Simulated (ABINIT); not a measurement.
# Electron bands of RbCdF₃

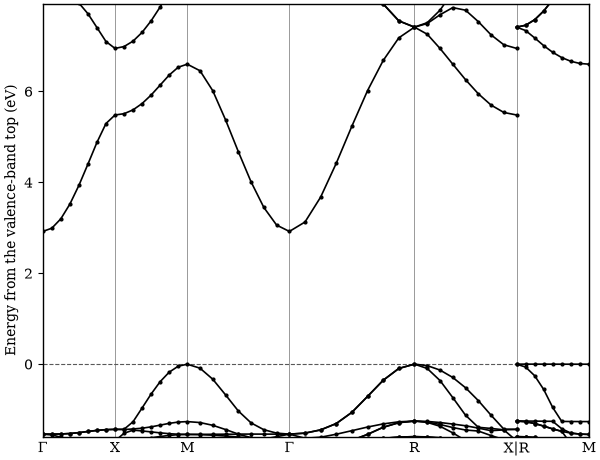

RbCdF₃ (space group Pm3̄m, No. 221), with a = 4.425 Å. These bands were computed with LDA in ABINIT (a plane-wave cutoff of 1279 eV). Dots are the computed points. Zero is the top of the valence band.

On the lines shown, the highest filled state is at R, the lowest empty one at Γ. The gap between them is 2.92 eV and indirect; the smallest vertical gap is 4.46 eV, at Γ. Another maximum, at M, lies only 1 meV lower. LDA as a rule gives too small a gap, so the measured one is probably larger. The run leaves out spin–orbit coupling, which splits some of these bands by up to a few tenths of an eV. The run says nothing on whether this crystal structure is the stable one.

| point | highest filled (eV) | lowest empty (eV) | difference (eV) |
| --- | --- | --- | --- |
| Γ | −1.54 | 2.92 | 4.46 |
| X | −1.44 | 5.48 | 6.92 |
| M | 0.00 | 6.60 | 6.60 |
| R | 0.00 | 7.41 | 7.41 |

Wall times in the study that this comes from, which may hold more runs than are used here (ABINIT, LDA, RbCdF3, 5 atoms, cutoff 47 Ha), all on 8 MPI ranks of Arm Neoverse V1, shared host:

| run | k-mesh | wall time |
| --- | --- | --- |
| SCF | 6×6×6 | 60 s |
| bands | – | 85 s |

Each time is that of one step. Some steps read the files of earlier runs, which need not all be listed here.
